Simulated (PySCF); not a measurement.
# Aluminum, di-μ-chlorotetrachlorodi- (Al2Cl6): electronic excitations at several levels of theory, part 1 of 2

Aim: compute the electronic excitations of Aluminum, di-μ-chlorotetrachlorodi- (Al2Cl6) (`[Cl][Al-]1([Cl])[Cl+][Al-]([Cl])([Cl])[Cl+]1`) at several levels, and see how far they spread and what each costs.

Computed with PySCF 2.14.0, with density-fitted response routines of our own, on a single molecule in the gas phase. Atoms count from 0, in the outputs and in this text.

**Measured values to compare with.**

NIST CCCBDB Release 22 (SRD 101), experimental polarizabilities reports, for the gas: polarisability 17.886 Å³.

How close the calculation comes is told below.

### Step 1. The molecule as given

8 atoms, charge 0, multiplicity 1; geometry from: GFN2-xTB.

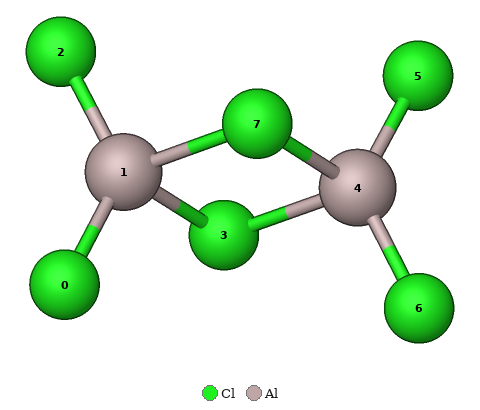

As it starts; chlorine green, aluminium light grey, atoms numbered.

### Step 2. Optimising the geometry at PBE0-D3(BJ)/def2-SVP

The job: settings as JSON, then the geometry in Å.

```
{"job": {"xc": "PBE0", "basis": "def2-SVP", "d3": "d3bj", "grid": 1, "kind": "geom"}, "charge": 0, "multiplicity": 1}
Cl    -1.547536    -2.649148     0.153580
Al    -1.489061    -0.623475     0.154417
Cl    -2.978316     0.742495     0.307373
Cl    -0.151416     0.016398    -1.535489
Al     1.494642     0.630832    -0.133775
Cl     1.575094     2.655768    -0.137564
Cl     2.971770    -0.748817    -0.283224
Cl     0.152009     0.004179     1.556446
```

The log of the run:

```text
step   0  E = -3244.39241527  max force = 0.022949
step   1  E = -3244.40093391  max force = 0.006055
step   2  E = -3244.40134156  max force = 0.002628
step   3  E = -3244.40144231  max force = 0.001090
step   4  E = -3244.40143568  max force = 0.001236
step   5  E = -3244.40144338  max force = 0.000920
step   6  E = -3244.40144910  max force = 0.000609
step   7  E = -3244.40145183  max force = 0.000300
optimisation converged
```

It took 63 s on 1 thread, shared host.

The steps of the relaxation:

```
step  energy from step 0 (eV)  largest force component (eV/Å)
   0                   0.0000                          1.1801
   1                  -0.2318                          0.3114
   2                  -0.2429                          0.1351
   3                  -0.2456                          0.0561
   4                  -0.2455                          0.0636
   5                  -0.2457                          0.0473
   6                  -0.2458                          0.0313
   7                  -0.2459                          0.0154
```

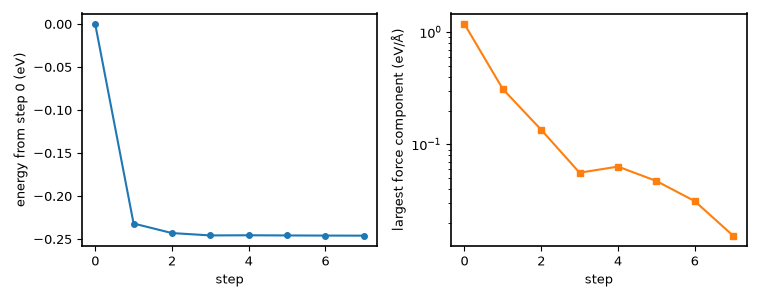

Energy and largest force along the relaxation.

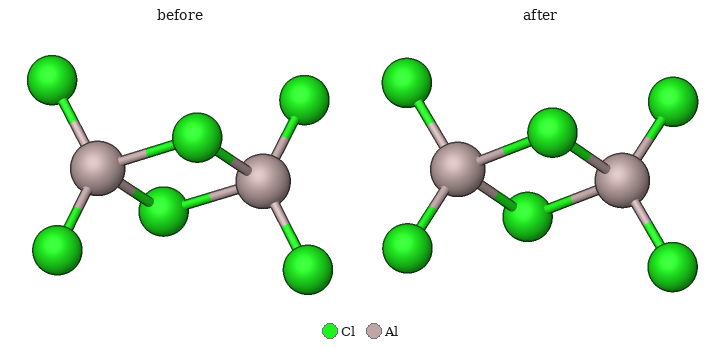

The geometry before (left) and after (right).

Close pairs (by a distance rule), those that changed most:

```
   bond  before (Å)  after (Å)  change (Å)
Cl0–Al1       2.027      2.082      +0.056
Al4–Cl5       2.027      2.082      +0.056
Al1–Cl2       2.027      2.081      +0.055
Al4–Cl6       2.027      2.081      +0.054
Cl3–Al4       2.248      2.279      +0.031
Al1–Cl7       2.248      2.279      +0.031
Al4–Cl7       2.248      2.276      +0.029
Al1–Cl3       2.248      2.276      +0.028
```

The end geometry stands in the next job.

```
                         at the end point                value
  point group (found at 0.08 Å tolerance)                  D2h
rotational constants (GHz, main isotopes)  0.771, 0.403, 0.328
                        dipole moment (D)                 0.01
```

### Step 3. Excited states and response: CAM-B3LYP/def2-SVPD

The job: settings as JSON, then the geometry in Å.

```
{"job": {"kind": "uv", "xc": "CAM-B3LYP", "basis": "def2-SVPD", "ip": true}, "charge": 0, "multiplicity": 1}
Cl    -1.748615    -2.643995     0.077304
Al    -1.495398    -0.577296     0.047442
Cl    -3.074505     0.778097     0.083066
Cl    -0.051321    -0.010283    -1.618539
Al     1.477654     0.589632    -0.038869
Cl     1.743454     2.654689    -0.071239
Cl     3.048504    -0.775103    -0.071776
Cl     0.030595     0.030302     1.627043
```

With the program's defaults for keys left out, this is: TDDFT CAM-B3LYP/def2-SVPD, vertical, gas phase, core orbitals frozen in the response.

The log of the run:

```text
coarse grid: 12992 points
cycle   1  E = -3245.1962742991  dE =  7.737e-01  |g| = 5.409e-01  |ddm| = 4.079e+00
cycle   2  E = -3245.2104555170  dE = -1.418e-02  |g| = 5.367e-01  |ddm| = 2.549e+00
cycle   3  E = -3245.2930149749  dE = -8.256e-02  |g| = 2.623e-02  |ddm| = 1.056e+00
cycle   4  E = -3245.2932731821  dE = -2.582e-04  |g| = 1.016e-02  |ddm| = 8.167e-02
cycle   5  E = -3245.2933034524  dE = -3.027e-05  |g| = 1.875e-03  |ddm| = 2.062e-02
cycle   6  E = -3245.2933047602  dE = -1.308e-06  |g| = 2.573e-04  |ddm| = 5.478e-03
final grid: 94256 points
cycle   7  E = -3245.6375006364  dE = -1.233e-05  |g| = 2.654e-03  |ddm| = 2.789e-02
cycle   8  E = -3245.6375016289  dE = -9.925e-07  |g| = 1.665e-03  |ddm| = 7.323e-03
cycle   9  E = -3245.6375022455  dE = -6.166e-07  |g| = 1.927e-04  |ddm| = 2.629e-03
cycle  10  E = -3245.6375022558  dE = -1.030e-08  |g| = 7.626e-05  |ddm| = 5.348e-04
cycle  11  E = -3245.6375022577  dE = -1.872e-09  |g| = 9.421e-06  |ddm| = 1.723e-04
cycle  12  E = -3245.6375022577  dE = -3.092e-11  |g| = 2.873e-06  |ddm| = 2.429e-05
converged SCF energy = -3245.6375022577

Static polarisability (au): isotropic 120.325, principal 103.707 124.268 133.000

Singlet excitations
state   eV       nm        f      main configurations
  1   7.4462    166.5   0.01562   H->L 0.73, H-1->L+1 0.16
  2   7.5131    165.0   0.00000   H-1->L 0.65, H->L+1 0.25
  3   7.5405    164.4   0.00000   H-2->L 0.74, H-4->L+1 0.14
  4   7.6642    161.8   0.00001   H-4->L 0.62, H-2->L+1 0.26
  5   7.7600    159.8   0.00000   H-3->L 0.75, H-7->L+1 0.14
  6   7.9625    155.7   0.25493   H-5->L 0.70, H-6->L+1 0.18
  7   8.0267    154.5   0.00001   H-6->L 0.66, H-5->L+1 0.21
  8   8.0750    153.5   0.17312   H-7->L 0.59, H-3->L+1 0.28
  9   8.2042    151.1   0.00000   H->L+2 0.80, H-1->L+10 0.10
 10   8.3039    149.3   0.00001   H-1->L+2 0.79, H->L+10 0.13

Triplet excitations (Tamm-Dancoff, eV): 7.1335 7.1808 7.2549 7.3532
Vertical ionisation energy (delta-SCF) = 11.6857 eV
Vertical electron affinity (delta-SCF) = -0.0193 eV
```

It took 2.1 min on 1 thread, shared host.

Frontier orbitals and where they lie:

```
orbital      eV                         atoms
 HOMO−3  -11.25  Cl0 24 %, Cl5 21 %, Cl6 20 %
 HOMO−2  -11.05  Cl6 22 %, Cl2 22 %, Cl0 20 %
 HOMO−1  -11.03  Cl6 24 %, Cl2 24 %, Cl0 24 %
   HOMO  -10.92  Cl6 22 %, Cl2 22 %, Cl0 22 %
   LUMO   -0.49  Al1 25 %, Al4 25 %, Cl3 10 %
 LUMO+1    0.32  Cl3 20 %, Cl7 20 %, Al4 13 %
 LUMO+2    0.38  Cl7 17 %, Cl3 17 %, Al1 15 %
```

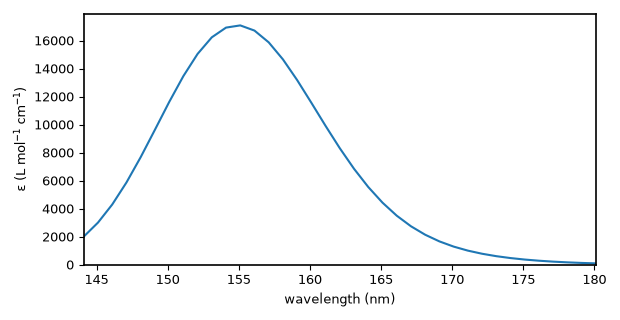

Absorption spectrum: each of the 10 states is a Gaussian band of 0.4 eV half-width at 1/e. Beyond the last state computed it falls off for lack of states.

Ground-state properties from the same run:

```
           property  computed  measured
  dipole moment (D)      0.01         –
polarisability (Å³)     17.83     17.89
 HOMO–LUMO gap (eV)     10.43         –
      −ε(HOMO) (eV)     10.92         –
```

Measured: gas; NIST CCCBDB Release 22 (SRD 101), experimental polarizabilities.

### Step 4. Ultraviolet spectrum: wB97X-D/def2-SVPD

The job, as its differences from that of step 3:

```diff
@@ -1,2 +1,2 @@
-{"job": {"kind": "uv", "xc": "CAM-B3LYP", "basis": "def2-SVPD", "ip": true}, "charge": 0, "multiplicity": 1}
+{"job": {"kind": "uv", "xc": "wB97X-D", "basis": "def2-SVPD", "ip": true}, "charge": 0, "multiplicity": 1}
 Cl    -1.748615    -2.643995     0.077304
```

With the program's defaults for keys left out, this is: TDDFT wB97X-D/def2-SVPD, vertical, gas phase, core orbitals frozen in the response.

The log of the run:

```text
coarse grid: 12992 points
cycle   1  E = -3245.0371335118  dE =  7.804e-01  |g| = 5.577e-01  |ddm| = 3.910e+00
cycle   2  E = -3245.0790971215  dE = -4.196e-02  |g| = 4.784e-01  |ddm| = 2.560e+00
cycle   3  E = -3245.1440571448  dE = -6.496e-02  |g| = 2.754e-02  |ddm| = 8.895e-01
cycle   4  E = -3245.1444435018  dE = -3.864e-04  |g| = 9.280e-03  |ddm| = 1.311e-01
cycle   5  E = -3245.1444740241  dE = -3.052e-05  |g| = 2.156e-03  |ddm| = 2.442e-02
cycle   6  E = -3245.1444759512  dE = -1.927e-06  |g| = 3.430e-04  |ddm| = 6.729e-03
final grid: 94256 points
cycle   7  E = -3245.5238035054  dE = -6.971e-05  |g| = 5.955e-03  |ddm| = 1.138e-01
cycle   8  E = -3245.5238088448  dE = -5.339e-06  |g| = 3.345e-03  |ddm| = 2.370e-02
cycle   9  E = -3245.5238116159  dE = -2.771e-06  |g| = 6.256e-04  |ddm| = 5.627e-03
cycle  10  E = -3245.5238117329  dE = -1.170e-07  |g| = 1.878e-04  |ddm| = 2.182e-03
cycle  11  E = -3245.5238117447  dE = -1.182e-08  |g| = 1.505e-05  |ddm| = 4.266e-04
cycle  12  E = -3245.5238117449  dE = -1.510e-10  |g| = 6.718e-06  |ddm| = 8.409e-05
converged SCF energy = -3245.5238117449

Static polarisability (au): isotropic 119.792, principal 103.309 123.599 132.468

Singlet excitations
state   eV       nm        f      main configurations
  1   7.5653    163.9   0.01577   H->L 0.69, H-1->L+1 0.19
  2   7.6214    162.7   0.00000   H-1->L 0.60, H->L+1 0.29
  3   7.6585    161.9   0.00000   H-2->L 0.70, H-4->L+1 0.17
  4   7.7627    159.7   0.00001   H-4->L 0.58, H-2->L+1 0.30
  5   7.8662    157.6   0.00000   H-3->L 0.71, H-7->L+1 0.16
  6   8.0658    153.7   0.25914   H-5->L 0.65, H-6->L+1 0.21
  7   8.1222    152.6   0.00002   H-6->L 0.61, H-5->L+1 0.24
  8   8.1538    152.1   0.16754   H-7->L 0.55, H-3->L+1 0.31
  9   8.3067    149.3   0.00000   H->L+2 0.79, H-1->L+10 0.12
 10   8.4063    147.5   0.00001   H-1->L+2 0.78, H->L+10 0.15

Triplet excitations (Tamm-Dancoff, eV): 7.2659 7.3075 7.3946 7.4795
Vertical ionisation energy (delta-SCF) = 11.7239 eV
```

It took 2.3 min on 1 thread, shared host.

This run: HOMO -11.45 eV, LUMO 0.30 eV; lowest singlet 7.57 eV.

### Step 5. TDDFT and polarisability: LC-wPBE/def2-SVPD

The job, as its differences from that of step 4:

```diff
@@ -1,2 +1,2 @@
-{"job": {"kind": "uv", "xc": "wB97X-D", "basis": "def2-SVPD", "ip": true}, "charge": 0, "multiplicity": 1}
+{"job": {"kind": "uv", "xc": "LC-wPBE", "basis": "def2-SVPD", "ip": true}, "charge": 0, "multiplicity": 1}
 Cl    -1.748615    -2.643995     0.077304
```

With the program's defaults for keys left out, this is: TDDFT LC-wPBE/def2-SVPD, vertical, gas phase, core orbitals frozen in the response.

The log of the run:

```text
coarse grid: 12992 points
cycle   1  E = -3244.0232815524  dE =  7.919e-01  |g| = 5.711e-01  |ddm| = 3.883e+00
cycle   2  E = -3244.0887563719  dE = -6.547e-02  |g| = 4.127e-01  |ddm| = 2.435e+00
cycle   3  E = -3244.1368195768  dE = -4.806e-02  |g| = 2.977e-02  |ddm| = 7.825e-01
cycle   4  E = -3244.1373580873  dE = -5.385e-04  |g| = 6.747e-03  |ddm| = 1.469e-01
cycle   5  E = -3244.1373801795  dE = -2.209e-05  |g| = 2.010e-03  |ddm| = 2.493e-02
cycle   6  E = -3244.1373817852  dE = -1.606e-06  |g| = 3.389e-04  |ddm| = 5.275e-03
final grid: 94256 points
cycle   7  E = -3244.6238008637  dE = -3.173e-05  |g| = 1.719e-03  |ddm| = 3.097e-02
cycle   8  E = -3244.6238016359  dE = -7.722e-07  |g| = 5.726e-04  |ddm| = 4.849e-03
cycle   9  E = -3244.6238017231  dE = -8.725e-08  |g| = 1.710e-04  |ddm| = 1.138e-03
cycle  10  E = -3244.6238017354  dE = -1.225e-08  |g| = 5.299e-05  |ddm| = 5.225e-04
cycle  11  E = -3244.6238017366  dE = -1.252e-09  |g| = 1.442e-05  |ddm| = 1.534e-04
cycle  12  E = -3244.6238017367  dE = -1.210e-10  |g| = 3.767e-06  |ddm| = 3.560e-05
converged SCF energy = -3244.6238017367

Static polarisability (au): isotropic 116.924, principal 101.212 120.579 128.981

Singlet excitations
state   eV       nm        f      main configurations
  1   8.1180    152.7   0.02117   H->L 0.55, H-1->L+1 0.18
  2   8.1638    151.9   0.00000   H-1->L 0.48, H->L+1 0.23
  3   8.2011    151.2   0.00000   H-2->L 0.56, H-4->L+1 0.17, H-2->L+4 0.09
  4   8.2920    149.5   0.00002   H-4->L 0.46, H-2->L+1 0.23, H-4->L+4 0.09
  5   8.4049    147.5   0.00000   H-3->L 0.55, H-7->L+1 0.16, H-3->L+4 0.09
  6   8.6143    143.9   0.31865   H-5->L 0.50, H-6->L+1 0.20, H-5->L+4 0.08
  7   8.6633    143.1   0.00003   H-6->L 0.47, H-5->L+1 0.21, H-6->L+4 0.09
  8   8.6853    142.8   0.20179   H-7->L 0.44, H-3->L+1 0.23, H-7->L+4 0.09
  9   8.7777    141.2   0.00000   H->L+2 0.65, H-1->L+11 0.10, H-1->L+15 0.09
 10   8.8736    139.7   0.00002   H-1->L+2 0.63, H->L+11 0.12, H->L+15 0.11

Triplet excitations (Tamm-Dancoff, eV): 7.7137 7.7442 7.8264 7.8935
Vertical ionisation energy (delta-SCF) = 12.4101 eV
```

Run time: 2.8 min. Hardware: 1 thread, shared host.

In short: HOMO -12.41 eV, LUMO 0.57 eV; lowest singlet 8.12 eV.

(Continued in part 2 of 2.)
